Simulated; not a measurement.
# Single-point calculation of TiAl

The run: single-point calculation of TiAl (P1, 8 atoms in the cell). Method and program: DFT r2SCAN, scalar-relativistic, plane waves, PAW, no spin polarisation.

The structure derives from a Materials Project entry. It belongs to a series of runs on one base structure; here: atom 7 moved 0.30 A. Figures and captions count atoms from 1; the log counts them from 0 in places.

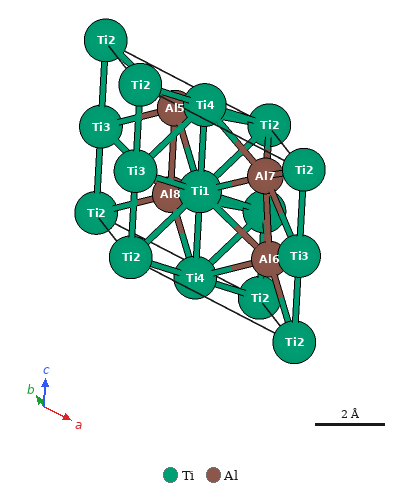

Figure 1. The structure as given in the input (ball-and-stick view of the cell of the calculation, set on other vectors, seen slightly off an axis; atoms are numbered from 1 in the order of the input). An atom can appear more than once, as a periodic image. Near neighbours in the periodic cell (some may lie outside the picture): Ti has 6 Al at 2.56 to 3.11 Å and 6 Ti at 2.87 Å; Al has 6 Al at 2.67 to 3.08 Å and 6 Ti at 2.56 to 3.11 Å.

Input:
```yaml
crystal:
  lattice:
    - [-1.434298527, -2.4842779219, 4.6338675676]
    - [-1.434298527, -2.4842779219, -4.6338675676]
    - [5.7371941079, -1.0e-10, 0.0]
  atoms:
    - { symbol: Ti, position: [-0.0013443292, 0.0043415764, 0.5052156567] }
    - { symbol: Ti, position: [-0.0013443292, 0.0043415764, 0.0052156567] }
    - { symbol: Ti, position: [0.4986556708, 0.5043415764, 0.5052156567] }
    - { symbol: Ti, position: [0.4986556708, 0.5043415764, 0.0052156567] }
    - { symbol: Al, position: [0.4153223375, 0.921008243, 0.83854899] }
    - { symbol: Al, position: [0.4153223375, 0.921008243, 0.33854899] }
    - { symbol: Al, position: [0.9260769707, 0.3862756319, 0.7968237366] }
    - { symbol: Al, position: [0.9153223375, 0.421008243, 0.33854899] }
basis:
  ecutwfc: 500
kpoints:
  mp_grid: { grid: [8, 8, 8] }
hamiltonian:
  xc: r2scan
scf:
  occupations: { method: gaussian, width: 0.15 }
output:
  forces: true
  stress: true
  eigenvalues: true
  write_density: true
  write_potential: true
  elf: true
  volumetric_format: npy
```

Launch command:
```bash
dft run input.yaml --threads 2 --pin off --max-ram 5120MiB --backend cpu --events-out ev --progress --plain --runs-dir out
```

What the program printed:
```
Engine: dft, aarch64-unknown-linux-gnu
Pseudopotentials: kind: paw
Pseudopotential: Ti, paw, valence charge 12, recommended cutoff 500 eV (meta_gga), Ti.paw
Pseudopotential: Al, paw, valence charge 3, recommended cutoff 500 eV (meta_gga), Al.paw
Functional definition: r2SCAN
  parameter k0 = 0.174
  parameter k1 = 0.065
  parameter a1 = 4.9479
  exchange = r2scan_x(k0 = k0, k1 = k1, a1 = a1)
  correlation = r2scan_c
Crystal: 8 atoms, lattice volume = 132.091 Å³
Basis set: ecut = 500 eV, 3361 PW (Γ), exchange–correlation on 160×160×180 points (64 copies of the dense FFT grid, shifted against one another)
Bands: 38, of which v1, the nominal top of the filled ones, is band 30 counted from 1 (29 counted from 0)
Symmetry: 1 space group operations
Space group: P1 (ITA 1), of the structure as read, at distance tolerance 5.1e-5 Å
k-points: 260 of 512 (time reversal used)
Non-local potential: Ti, projectors of the file, l = 0: 3, l = 1: 2, l = 2: 3, l = 3: 1
Non-local potential: Al, projectors of the file, l = 0: 2, l = 1: 2, l = 2: 1
PAW form: soft (Blöchl's): semilocal exchange-correlation on the pseudo side does not see the compensation charge
PAW frozen core: Ti, regenerated for the run's functional (the file was generated under x = pbe(κ = 0.804, μ = 0.2195149727645171), c = pbe(β = 0.06672455060314922))
PAW frozen core: Al, regenerated for the run's functional (the file was generated under x = pbe(κ = 0.804, μ = 0.2195149727645171), c = pbe(β = 0.06672455060314922))
PAW one-centre angular grid: Ti, 590 points (default); XC on 160 Gauss nodes
PAW one-centre angular grid: Al, 302 points (default); XC on 160 Gauss nodes
Initial density: superposition of atomic densities (neutral atoms: chi_scale 0, normalization atom), corrected by the library's trained network
Initial wavefunctions: pseudopotential atomic-orbital guess
Functional: x = r2scan, c = r2scan; τ floored in thin density (d = 2e-4 eV/Å³)
SCF iter   1: F=—  HF=-12181.000931 eV  |F-HF|=—  |Δ(HF+E_count)|=         —  Δρ=1.74e-2  dr2=5.79e-1  dr2_τ=5.84e-2  ethr=1.77e-3  ⟨swp⟩=6.0  Hψ=42390  notcnv=0
preconditioner: auto → Kerker (q_TF=auto, 2.392 Å⁻¹)  [metal: Δε(μ)=0.002 eV  Ē_g=4.216 eV  σ=0.150 eV  W_gap=0.01  n_scr=26 (ndim 8)  ℏωp=17.1 eV  f_vac=0.000  D(μ)=9.15/eV (n_scr^D=94)]
SCF iter   2: F=—  HF=-12181.038387 eV  |F-HF|=—  |Δ(HF+E_count)|=   3.75e-2  Δρ=4.08e-3  dr2=1.85e-2  dr2_τ=7.16e-3  ethr=9.65e-4  ⟨swp⟩=3.9  Hψ=21897  notcnv=0  defer=419
SCF iter   3: F=—  HF=-12181.041409 eV  |F-HF|=—  |Δ(HF+E_count)|=   3.02e-3  Δρ=3.02e-3  dr2=1.56e-2  dr2_τ=8.92e-4  ethr=3.08e-5  ⟨swp⟩=2.0  Hψ=11536  notcnv=0  defer=419
SCF iter   4: F=—  HF=-12181.044650 eV  |F-HF|=—  |Δ(HF+E_count)|=   3.24e-3  Δρ=3.66e-3  dr2=3.35e-2  dr2_τ=1.43e-3  ethr=2.60e-5  ⟨swp⟩=2.0  Hψ=12448  notcnv=0  defer=419
SCF iter   5: F=—  HF=-12181.043095 eV  |F-HF|=—  |Δ(HF+E_count)|=   1.55e-3  Δρ=4.22e-4  dr2=1.98e-4  dr2_τ=9.27e-6  ethr=2.60e-5  ⟨swp⟩=2.0  Hψ=11588  notcnv=0  defer=419
SCF iter   6: F=—  HF=-12181.043152 eV  |F-HF|=—  |Δ(HF+E_count)|=   5.71e-5  Δρ=6.01e-4  dr2=1.01e-3  dr2_τ=3.39e-5  ethr=3.30e-7  ⟨swp⟩=2.1  Hψ=13856  notcnv=0  defer=419
SCF iter   7: F=—  HF=-12181.043089 eV  |F-HF|=—  |Δ(HF+E_count)|=   6.31e-5  Δρ=8.55e-5  dr2=1.67e-5  dr2_τ=9.72e-7  ethr=3.30e-7  ⟨swp⟩=2.0  Hψ=12278  notcnv=0  defer=419
SCF iter   8: F=—  HF=-12181.043109 eV  |F-HF|=—  |Δ(HF+E_count)|=   1.96e-5  Δρ=2.19e-5  dr2=9.12e-7  dr2_τ=3.05e-8  ethr=2.78e-8  ⟨swp⟩=1.5  Hψ=10276  notcnv=0  defer=419
SCF iter   9: F=—  HF=-12181.043109 eV  |F-HF|=—  |Δ(HF+E_count)|=   1.75e-7  Δρ=3.47e-5  dr2=3.30e-6  dr2_τ=1.03e-7  ethr=1.52e-9  ⟨swp⟩=2.0  Hψ=12608  notcnv=0  defer=419
SCF iter  10: F=—  HF=-12181.043109 eV  |F-HF|=—  |Δ(HF+E_count)|=   2.01e-7  Δρ=7.14e-6  dr2=1.15e-7  dr2_τ=4.84e-9  ethr=1.52e-9  ⟨swp⟩=2.0  Hψ=12048  notcnv=0  defer=419
SCF iter  11: F=-12181.043109 eV  HF=-12181.043109 eV  |F-HF|=1.39e-9  |Δ(HF+E_count)|=   1.16e-8  Δρ=1.56e-6  dr2=3.78e-9  dr2_τ=2.05e-10  ethr=1.67e-10  ⟨swp⟩=13.1  Hψ=56410  notcnv=0
SCF 1 converged in 11 iterations: F = -12181.043109 eV  dr2 = 3.78e-9
  greatest PAW one-centre occupation: 1.001 electrons in one spin orbital (limit 2), on the Ti atom at site 0 (counted from 0), in its partial waves of l = 1
```

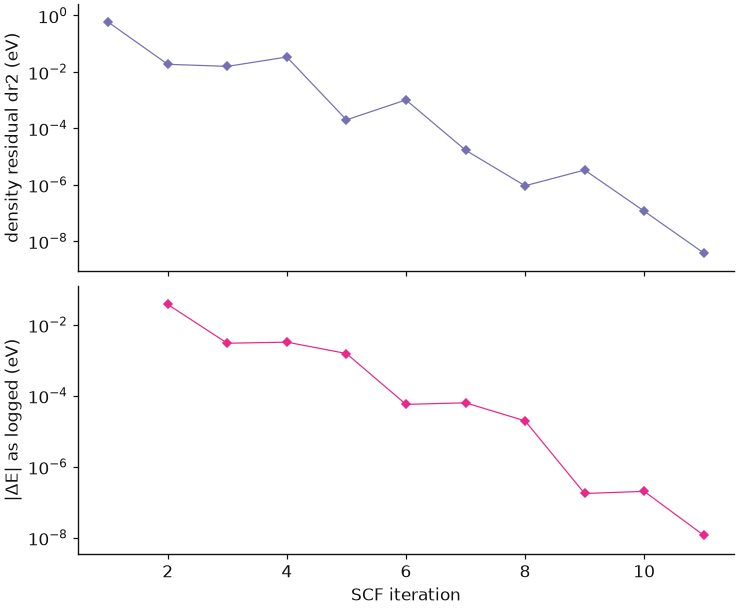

Figure 2. Convergence of the self-consistent field: density residual dr2 and size of the energy change against the SCF iteration. The residual falls unevenly and jumps up by a factor of two or more 3 times on the way down.

```
SCF converged after 11 iterations
Free energy (F): -12181.043109 eV
Harris-Foulkes:  -12181.043109 eV  (|F-HF|=1.39e-9)
Internal energy: -12180.934233 eV  (E = F + TS)
E sigma→0 (E₀):  -12180.988671 eV
Entropy (-TS):   -0.108876 eV (-13.609 meV/atom)
Fermi energy:    10.526337 eV
--- Per-component energies (eV) ---
  E_band       = -729.762166
  E_kinetic    = 1184.664093
  E_local      = -4583.803696  (includes V_loc(G=0)·N_el)
  E_nonlocal   = 69.029705
  E_hartree    = 1975.574391
  E_xc         = -519.788119
  E_vxc        = -657.355654  (∫ρ·V_xc dr)
  E_paw        = -6120.197192  (= ΣΔE_a)
  E_vpaw       = -734.799136  (= ΣTr[D̂ρ^β])
  E_aug_tail   = 0.000357  (compensation charges beyond the density's cutoff)
  E_vtau       = 41.353082  (kinetic-family band-sum trace: ∫τ·v_τ [+ j·A + Jᵃ·Aᵃ] dr)
  E_ewald      = -4185.159513
  E_core_change = -1.254261  (= ΣΔE_core)
  E_smearing   = -0.108876  (= −TS)
  E_closure    = -0.000000  (closes the sum)
  Σ components = -12181.043109   (vs F -12181.043109, Δ=0.00e0)
--- Forces (eV/Å), atoms counted from 1 ---
  atom   1  Ti    -0.43154807     0.27906257     0.77234018
  atom   2  Ti    -0.03683020     0.15578850     0.42994330
  atom   3  Ti     0.07678578    -0.01554627     0.03204208
  atom   4  Ti    -0.17539242    -0.17531583     0.50716351
  atom   5  Al    -0.02742654    -0.10876106     0.05961183
  atom   6  Al    -0.11945753     0.29990021     0.03214067
  atom   7  Al     1.18780642    -0.41656224    -1.84835611
  atom   8  Al    -0.47396865    -0.01860593     0.01511780
  max |Σ_I F_I| component: 4.00e-5 eV/Å
--- Stress (GPa, compression-positive) ---
        1.355392      -1.119482      -0.393225
       -1.119482       0.388081       0.206192
       -0.393225       0.206192       1.164919
  P = ⅓ Tr σ = 0.9695 GPa (9.695 kbar)
--- Band table (eV; the first three rows and the last of 260) ---
  k-point 0: bands = ["-48.3557", "-48.2745", "-48.2670", "-48.1569", "-23.8047", "-23.7700", "-23.7612", "-23.6220", "-23.5445", "-23.5344", "-23.4380", "-23.3381", "-23.3075", "-23.3037", "-23.1615", "-23.1593", "1.0315", "6.4781", "6.5271", "6.8449", "7.5184", "7.7638", "8.0877", "8.2017", "8.5544", "8.5867", "8.6240", "8.9547", "9.5128", "10.8453", "11.0337", "11.4995", "11.6668", "11.9498", "11.9534", "12.6272", "12.6381", "12.8842"]
  k-point 1: bands = ["-48.3525", "-48.2752", "-48.2689", "-48.1577", "-23.7904", "-23.7512", "-23.7471", "-23.6187", "-23.5447", "-23.5366", "-23.4389", "-23.3464", "-23.3185", "-23.3072", "-23.1837", "-23.1645", "1.1337", "5.6573", "6.3968", "6.6254", "8.0187", "8.1968", "8.3517", "8.4447", "8.6005", "8.6659", "8.6936", "8.9458", "9.6163", "10.7239", "10.8648", "11.5994", "11.7366", "11.8506", "12.0310", "12.4746", "12.4943", "12.9066"]
  k-point 2: bands = ["-48.3435", "-48.2797", "-48.2716", "-48.1596", "-23.7555", "-23.7112", "-23.6915", "-23.6096", "-23.5471", "-23.5413", "-23.4410", "-23.3800", "-23.3553", "-23.2999", "-23.2459", "-23.1776", "1.4374", "4.5401", "6.1812", "6.3220", "8.4144", "8.5476", "8.7425", "8.7854", "8.8697", "8.9360", "9.0409", "9.2743", "10.0323", "10.4831", "10.5742", "11.5715", "11.6911", "11.8173", "12.0220", "12.0809", "12.2692", "12.9764"]
  k-point 259: bands = ["-48.3237", "-48.2962", "-48.2726", "-48.1621", "-23.6974", "-23.6353", "-23.5928", "-23.5655", "-23.5408", "-23.5064", "-23.4852", "-23.4562", "-23.4430", "-23.3672", "-23.2780", "-23.2023", "3.1895", "3.5915", "5.5993", "5.6652", "6.4878", "6.6484", "9.2721", "9.3086", "9.5140", "9.5878", "10.0676", "10.1799", "10.5804", "10.6071", "11.2753", "11.3397", "11.5200", "11.5821", "11.6307", "11.7251", "12.7807", "13.0336"]
```

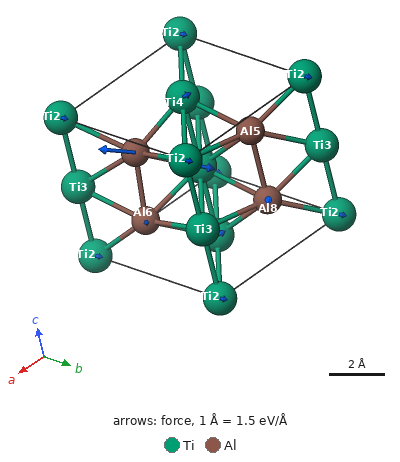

Figure 3. Forces on the atoms as blue arrows (ball-and-stick view of the cell of the calculation, set on other vectors, seen at an oblique angle; atoms are numbered from 1 in the order of the input); the smallest are left out. The largest act on Al7 (2.24 eV/Å); Ti1 (0.93 eV/Å). The geometry is not a stationary point of this energy.

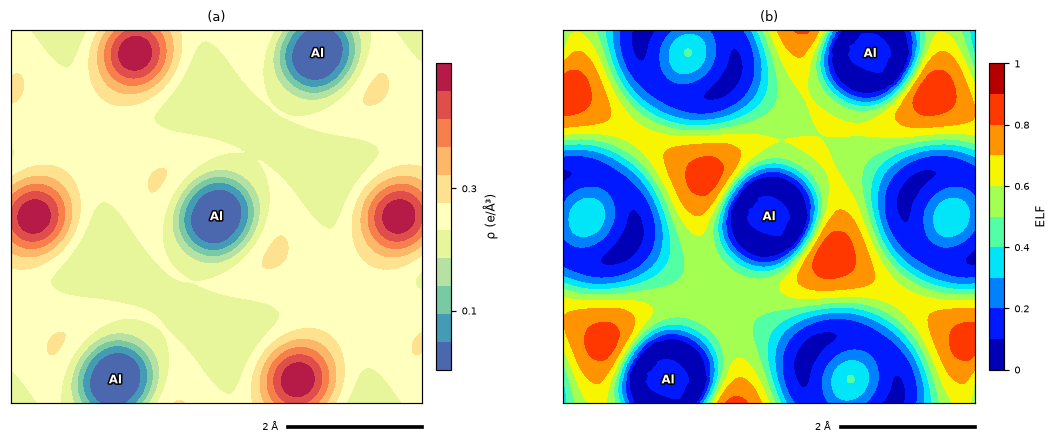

Figure 4. (a) valence pseudo-density; (b) electron localisation function on the (001) plane of the conventional cell. The section cuts through Al sites. Away from the nuclei the density in this plane falls to 0.16 e/Å³ at its lowest. The fields are those of the smooth PAW valence density.

Results in brief:

```csv
quantity,value
outcome,converged
space group (tolerance 0.01 Å),P1 (1)
electrons treated,60
free energy,−12181.0431 eV
Fermi energy,10.526 eV
gap on the k-point mesh,none (metallic)
pressure,0.97 GPa
largest force (length of the vector),2.236 eV/Å
hardware,"2 threads of Arm Neoverse V2, 24 GiB of memory available, shared host"
wall time,2.9 min (CPU time 5.7 min)
peak memory,1.5 GiB
```
